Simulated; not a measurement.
# C₂HF₅O: a spread of methods and bases

Aim: run C₂HF₅O under a spread of inputs, and see what each costs and gives.

Method: the settings change from run to run; program: unnamed code, Gaussian basis.

## Step 1: The relaxed structure

An earlier PBE0-D4 in a triple-zeta def2 set relaxation fixed the geometry.

SMILES `FC(F)OC(F)(F)F`, 9 atoms, charge 0, spin multiplicity 1.

Atoms are counted from 1 here; the program's logs count them from 0.

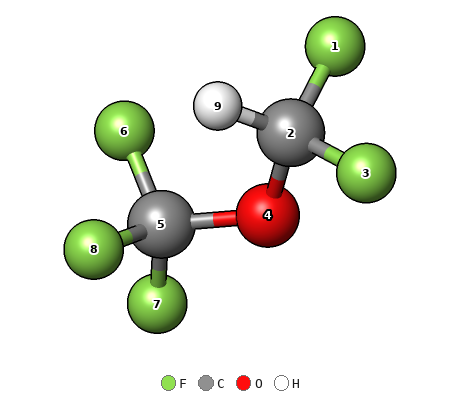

The geometry (fluorine green, carbon grey, oxygen red, hydrogen white); atoms are numbered from 1 in the order of the file.

Geometry (Å):

```xyz
9
C2HF5O
F     1.0276   -1.0526    1.4582
C    -0.0345   -0.9717    0.6505
F    -0.4423   -2.2085    0.3780
O     0.3505   -0.4033   -0.5541
C     0.0757    0.9125   -0.7245
F     0.6202    1.6663    0.2293
F     0.5606    1.2740   -1.8917
F    -1.2386    1.1482   -0.7094
H    -0.8308   -0.4110    1.1466
```

## Step 2: PBE-QIDH/x2c-TZVPPall

Options: finite nuclei, the search for lower states set to off.

in.yaml

```yaml
crystal:
  periodic: [false, false, false]
  atoms:
    - {symbol: F, position_ang: [1.027642, -1.052648, 1.458194]}
    - {symbol: C, position_ang: [-0.034478, -0.971676, 0.650497]}
    - {symbol: F, position_ang: [-0.442267, -2.208516, 0.377967]}
    - {symbol: O, position_ang: [0.350542, -0.403317, -0.554106]}
    - {symbol: C, position_ang: [0.075730, 0.912460, -0.724494]}
    - {symbol: F, position_ang: [0.620214, 1.666261, 0.229339]}
    - {symbol: F, position_ang: [0.560558, 1.273992, -1.891736]}
    - {symbol: F, position_ang: [-1.238606, 1.148175, -0.709365]}
    - {symbol: H, position_ang: [-0.830834, -0.411030, 1.146606]}
basis:
  gaussian: {orbitals: x2c-TZVPPall, nuclear_model: gaussian}
hamiltonian: {xc: {name: PBE-QIDH}}
scf: {lower_state_search: off}
```

Command:

```console
$ dft run in.yaml --threads 4 --pin off --events-out ev --progress --plain --max-ram 11315MiB
```

The program printed:

```text
Functional definition: PBE-QIDH
  name "PBE-QIDH"
  cite "Brémond, Sancho-García, Pérez-Jiménez & Adamo, J. Chem. Phys. 141, 031101 (2014) doi:10.1063/1.4890314"
  cite "Perdew, Burke & Ernzerhof, Phys. Rev. Lett. 77, 3865 (1996) doi:10.1103/PhysRevLett.77.3865"
  parameter a = 3^(-1/3)
  parameter c = 1/3
  exchange = (1 - a)*pbe_x + a*exact_x
  correlation = (1 - c)*pbe_c + c*(mp2_os + mp2_ss)
these checks for a lower state are left out or cut short: stability, starts, cluster_reference, orbital_swaps, neighbouring_geometries, increment
1748 factors; integrals over basis functions are off by at most 8.7e-4 eV
mean field evaluation 1: about -17701.3615 eV, gradient 5.7e1 eV
mean field evaluation 2: about -17701.5986 eV, gradient 5.7e1 eV
mean field evaluation 4: about -17706.4690 eV, gradient 2.7e0 eV
mean field evaluation 8: about -17706.4984 eV, gradient 3.2e-1 eV
mean field evaluation 16: about -17706.4986 eV, gradient 1.0e-4 eV
mean field -17706.49861650 eV, -650.7018222604 hartree, gradient 9.6e-6 eV, S^2 0.000000; 0 other end points of the search recorded, 0 dependent functions left out
8 core orbitals not correlated: weight in the atoms' cores, before any rotation towards them, 1.000 or more for the frozen orbitals, at most 0.000 for the correlated occupied ones
reference -17706.49862372 eV, -650.7018225258 hartree; 25, 25 occupied and 229, 229 virtual orbitals, 1748 factors
second order -53.75997925 eV of doubles, -0.00000000 eV of singles
Total energy: -17724.41861680 eV, -651.3603701250 hartree
Relativity: scalar
Checks for a lower state left out: stability, starts, cluster_reference, orbital_swaps, neighbouring_geometries, increment
```

Run time: 5 s. Hardware: 4 threads of Arm Neoverse V2, shared host; peak memory 0.71 GiB.

## Step 3: B2GP-PLYP/cc-pVTZ

Options: charge -1, multiplicity 2, coordinates scaled by 0.92, relativity set to none, the search for lower states set to full.

in.yaml

```yaml
crystal:
  periodic: [false, false, false]
  atoms:
    - {symbol: F, position_ang: [0.945430, -0.968437, 1.341538]}
    - {symbol: C, position_ang: [-0.031720, -0.893942, 0.598457]}
    - {symbol: F, position_ang: [-0.406886, -2.031835, 0.347730]}
    - {symbol: O, position_ang: [0.322499, -0.371052, -0.509778]}
    - {symbol: C, position_ang: [0.069672, 0.839463, -0.666535]}
    - {symbol: F, position_ang: [0.570597, 1.532960, 0.210992]}
    - {symbol: F, position_ang: [0.515714, 1.172073, -1.740397]}
    - {symbol: F, position_ang: [-1.139518, 1.056321, -0.652615]}
    - {symbol: H, position_ang: [-0.764367, -0.378148, 1.054877]}
basis:
  gaussian: {orbitals: cc-pVTZ}
total_charge: -1
magnetization: {spin_polarized: true, initial_magnetization: 1}
hamiltonian: {xc: {name: B2GP-PLYP}, pseudopotentials: {relativity: none}}
scf: {lower_state_search: full}
output: {forces: true}
```

Launched as before.

The program printed, cut to the lines that bear on the results:

```text
Functional definition: B2GP-PLYP
  name "B2GP-PLYP"
  cite "Karton, Tarnopolsky, Lamère, Schatz & Martin, J. Phys. Chem. A 112, 12868 (2008) doi:10.1021/jp801805p"
  cite "Becke, Phys. Rev. A 38, 3098 (1988) doi:10.1103/PhysRevA.38.3098"
  cite "Lee, Yang & Parr, Phys. Rev. B 37, 785 (1988) doi:10.1103/PhysRevB.37.785"
[...]
1595 factors; integrals over basis functions are off by at most 8.1e-4 eV
[...]
a density is far from that of the atoms, so the factors are made again for it
1645 factors; integrals over basis functions are off by at most 8.0e-4 eV
[...]
mean field -17689.58499704 eV, -650.0802582098 hartree, gradient 3.6e-6 eV, S^2 0.750787; 3 other end points of the search recorded, 0 dependent functions left out
[...]
Total energy: -17708.98870426 eV, -650.7933312978 hartree
Atom 0 at     0.945430    -0.968437     1.341538 Å, force     6.879424    -0.340289     5.373382 eV/Å
Atom 1 at    -0.031720    -0.893942     0.598457 Å, force    -2.476748     2.364335     0.867395 eV/Å
Atom 2 at    -0.406886    -2.031835     0.347730 Å, force    -3.014105    -8.262837    -1.675994 eV/Å
Atom 3 at     0.322499    -0.371052    -0.509778 Å, force     3.689667    -4.055626    -5.357312 eV/Å
Atom 4 at     0.069672     0.839463    -0.666535 Å, force    -1.158355    -1.279646     1.486700 eV/Å
Atom 5 at     0.570597     1.532960     0.210992 Å, force     3.909411     5.014807     5.922033 eV/Å
Atom 6 at     0.515714     1.172073    -1.740397 Å, force     3.764158     2.997402    -8.909477 eV/Å
Atom 7 at    -1.139518     1.056321    -0.652615 Å, force    -8.015286     1.671867    -0.474653 eV/Å
Atom 8 at    -0.764367    -0.378148     1.054877 Å, force    -3.578166     1.889988     2.767925 eV/Å
Dipole moment:     0.961235     0.331226    -1.268114 e Å
```

Run time: 79 s. Hardware: 4 threads of Arm Neoverse V2, shared host; peak memory 1.4 GiB.

Largest force 10.126 eV/Å, ⟨S²⟩ 0.751.

## Step 4: SVWN5/6-31G

This run has a grid of angular degree 47.

in.yaml

```yaml
crystal:
  periodic: [false, false, false]
  atoms:
    - {symbol: F, position_ang: [1.027642, -1.052648, 1.458194]}
    - {symbol: C, position_ang: [-0.034478, -0.971676, 0.650497]}
    - {symbol: F, position_ang: [-0.442267, -2.208516, 0.377967]}
    - {symbol: O, position_ang: [0.350542, -0.403317, -0.554106]}
    - {symbol: C, position_ang: [0.075730, 0.912460, -0.724494]}
    - {symbol: F, position_ang: [0.620214, 1.666261, 0.229339]}
    - {symbol: F, position_ang: [0.560558, 1.273992, -1.891736]}
    - {symbol: F, position_ang: [-1.238606, 1.148175, -0.709365]}
    - {symbol: H, position_ang: [-0.830834, -0.411030, 1.146606]}
basis:
  gaussian: {orbitals: 6-31G, final_grid: {core_spheres: 20, valence_spheres: 16, degree: 47}}
hamiltonian: {xc: {name: SVWN5}}
```

Same command.

The program printed:

```text
Functional definition: SVWN5
  name "SVWN5"
  cite "Dirac, Proc. Camb. Phil. Soc. 26, 376 (1930) doi:10.1017/S0305004100016108"
  cite "Slater, Phys. Rev. 81, 385 (1951) doi:10.1103/PhysRev.81.385"
  cite "Vosko, Wilk & Nusair, Can. J. Phys. 58, 1200 (1980) doi:10.1139/p80-159"
  exchange = slater_x
  correlation = vwn5_c
960 factors; their error is unknown
mean field evaluation 1: about -17593.3037 eV, gradient 5.4e1 eV
mean field evaluation 2: about -17583.0117 eV, gradient 9.7e1 eV
mean field evaluation 4: about -17598.0609 eV, gradient 3.9e0 eV
mean field evaluation 8: about -17598.0888 eV, gradient 9.2e-2 eV
mean field evaluation 16: about -17597.9915 eV, gradient 1.7e-4 eV
mean field -17597.99148762 eV, -646.7142588231 hartree, gradient 5.7e-6 eV, S^2 0.000000; 0 other end points of the search recorded, 0 dependent functions left out
reference -17597.99150153 eV, -646.7142593341 hartree; 33, 33 occupied and 41, 41 virtual orbitals, 960 factors
Total energy: -17597.99150153 eV, -646.7142593341 hartree
```

It took 0.75 s on 4 threads of Arm Neoverse V2, shared host.

## Step 5: B3LYP/cc-pVDZ

This run has high accuracy, the search for lower states set to full.

in.yaml: that of step 4 with these lines changed.

```diff
@@ -13,3 +13,5 @@
 basis:
-  gaussian: {orbitals: 6-31G, final_grid: {core_spheres: 20, valence_spheres: 16, degree: 47}}
-hamiltonian: {xc: {name: SVWN5}}
+  gaussian: {orbitals: cc-pVDZ}
+hamiltonian: {xc: {name: B3LYP}}
+accuracy: high
+scf: {lower_state_search: full}
```

Same command.

The program printed, cut to the lines that bear on the results:

```text
Functional definition: B3LYP
  name "B3LYP"
  cite "Stephens, Devlin, Chabalowski & Frisch, J. Phys. Chem. 98, 11623 (1994) doi:10.1021/j100096a001"
  cite "Becke, Phys. Rev. A 38, 3098 (1988) doi:10.1103/PhysRevA.38.3098"
  cite "Lee, Yang & Parr, Phys. Rev. B 37, 785 (1988) doi:10.1103/PhysRevB.37.785"
  cite "Vosko, Wilk & Nusair, Can. J. Phys. 58, 1200 (1980) doi:10.1139/p80-159"
[...]
2651 factors; integrals over basis functions are off by at most 3.0e-9 eV
[...]
mean field -17722.40140897 eV, -651.2862391047 hartree, gradient 2.7e-8 eV, S^2 0.000000; 0 other end points of the search recorded, 0 dependent functions left out
reference -17722.40143757 eV, -651.2862401556 hartree; 33, 33 occupied and 84, 84 virtual orbitals, 2651 factors
Total energy: -17722.40143757 eV, -651.2862401556 hartree
```

Run time: 4.4 s. Hardware: 4 threads of Arm Neoverse V2, shared host; peak memory 0.55 GiB.

## Step 6: LC-wPBE/pcseg-2

in.yaml: that of step 5 with these lines changed.

```diff
@@ -13,5 +13,4 @@
 basis:
-  gaussian: {orbitals: cc-pVDZ}
-hamiltonian: {xc: {name: B3LYP}}
-accuracy: high
-scf: {lower_state_search: full}
+  gaussian: {orbitals: pcseg-2}
+hamiltonian: {xc: {name: LC-wPBE}}
+output: {forces: true}
```

The command is unchanged.

The program printed, cut to the lines that bear on the results:

```text
Functional definition: LC-wPBE
  name "LC-wPBE"
  cite "Vydrov & Scuseria, J. Chem. Phys. 125, 234109 (2006) doi:10.1063/1.2409292"
  cite "Heyd & Scuseria, J. Chem. Phys. 120, 7274 (2004) doi:10.1063/1.1668634"
  cite "Ernzerhof & Perdew, J. Chem. Phys. 109, 3313 (1998) doi:10.1063/1.476928"
  cite "Perdew, Burke & Ernzerhof, Phys. Rev. Lett. 77, 3865 (1996) doi:10.1103/PhysRevLett.77.3865"
  parent pbe
[...]
1301 factors; their error is unknown
351 factors; integrals over basis functions are off by at most 1.5e-5 eV
[...]
mean field -17719.93435765 eV, -651.1955766408 hartree, gradient 3.0e-5 eV, S^2 0.000000; 0 other end points of the search recorded, 0 dependent functions left out
[...]
reference -17719.93435766 eV, -651.1955766410 hartree; 33, 33 occupied and 221, 221 virtual orbitals, 1301 factors
Total energy: -17719.93435766 eV, -651.1955766410 hartree
Atom 0 at     1.027642    -1.052648     1.458194 Å, force     0.078562    -0.004727     0.062922 eV/Å
Atom 1 at    -0.034478    -0.971676     0.650497 Å, force    -0.051088     0.110799    -0.062701 eV/Å
Atom 2 at    -0.442267    -2.208516     0.377967 Å, force    -0.048329    -0.111008    -0.008112 eV/Å
Atom 3 at     0.350542    -0.403317    -0.554106 Å, force    -0.030921     0.016711     0.088694 eV/Å
Atom 4 at     0.075730     0.912460    -0.724494 Å, force     0.030511    -0.085120    -0.027437 eV/Å
Atom 5 at     0.620214     1.666261     0.229339 Å, force     0.038789     0.039911     0.071528 eV/Å
Atom 6 at     0.560558     1.273992    -1.891736 Å, force     0.038297     0.051935    -0.103651 eV/Å
Atom 7 at    -1.238606     1.148175    -0.709365 Å, force    -0.091733     0.004264     0.006252 eV/Å
Atom 8 at    -0.830834    -0.411030     1.146606 Å, force     0.035911    -0.022764    -0.027494 eV/Å
Dipole moment:    -0.219632     0.105692     0.143916 e Å
```

Run time: 3.6 s. Hardware: 4 threads of Arm Neoverse V2, shared host; peak memory 0.47 GiB.

Largest force 0.137 eV/Å, dipole 1.36 D.

(Part 1 of 2 ends here.)
